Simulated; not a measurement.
# Relaxation around In on the Ga site in GaN

In on the Ga site in GaN, a crystal with space group P6₃mc: neutral, in a supercell of 72 atoms. The atoms were relaxed with r²SCAN.

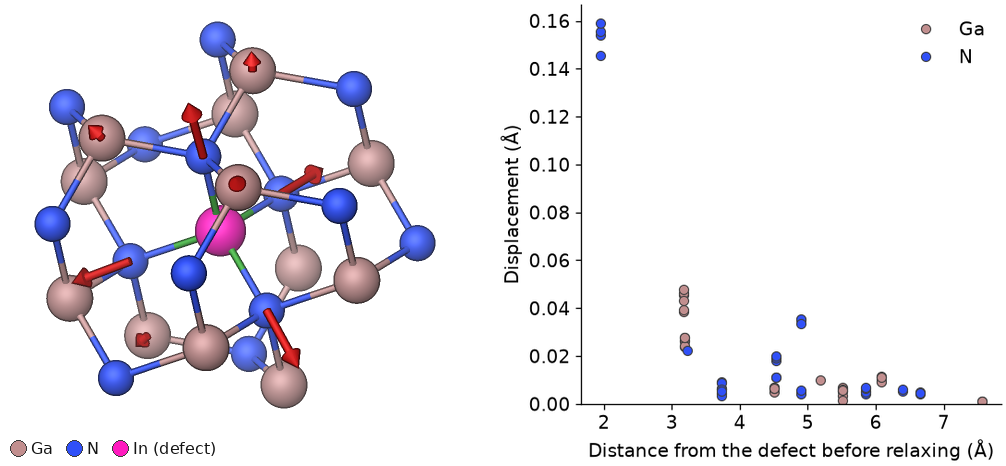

Left: the surroundings of the defect before relaxing, with arrows 9 times as long as the displacements. Right: how far each other atom moves.

The nearest neighbours of the In atom are four N. Their distance from it grows from 1.95 to 2.10 Å on average. The largest displacement of another atom is 0.16 Å; beyond 4.8 Å, half the shortest distance between a defect and its periodic image, no atom moves by more than 0.04 Å.

Run time: 1.9 min on 8 threads of Arm Neoverse V1, shared host (relaxation of atoms, r2SCAN, InGa35N36, 72 atoms, k-mesh 1×1×1, cutoff 500 eV).
